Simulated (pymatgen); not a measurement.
# Replacing P by As in ZnP₂: what the powder lines tell

ZnP₂ (space group P2₁/c, No. 14); a = 8.808 Å, b = 7.256 Å, c = 7.527 Å and β = 102.4° (computed by DFT). Kinematic patterns for Cu Kα₁ radiation (1.5406 Å), with 10 %, 30 % and 50 % of the P atoms replaced at random by As. Each pattern is scaled to its strongest line.

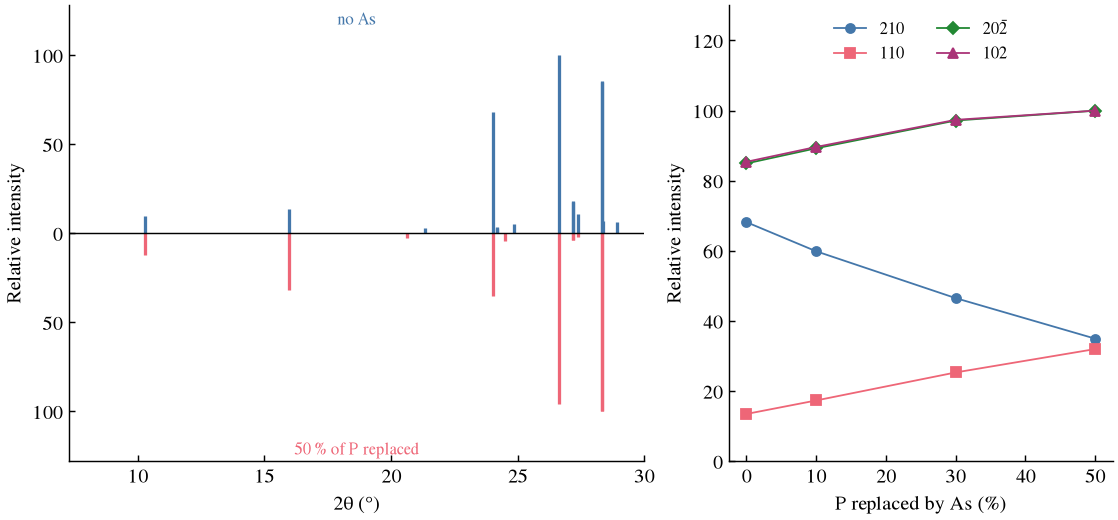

(210) at 24.03° changes most, from 68 % of the strongest line to 35 %. As has 33 electrons, P 15, so the site scatters X-rays more strongly, and lines in which it adds to or cancels the other atoms grow or fade. The cell was kept fixed, so the lines stay where they are; in a real solid solution the lattice constants would change too and shift them.

What the underlying runs cost (pymatgen, X-ray powder pattern, ZnP2): 2 runs, 1.3 to 1.4 s each, on 1 thread of Arm Neoverse V2, shared host.
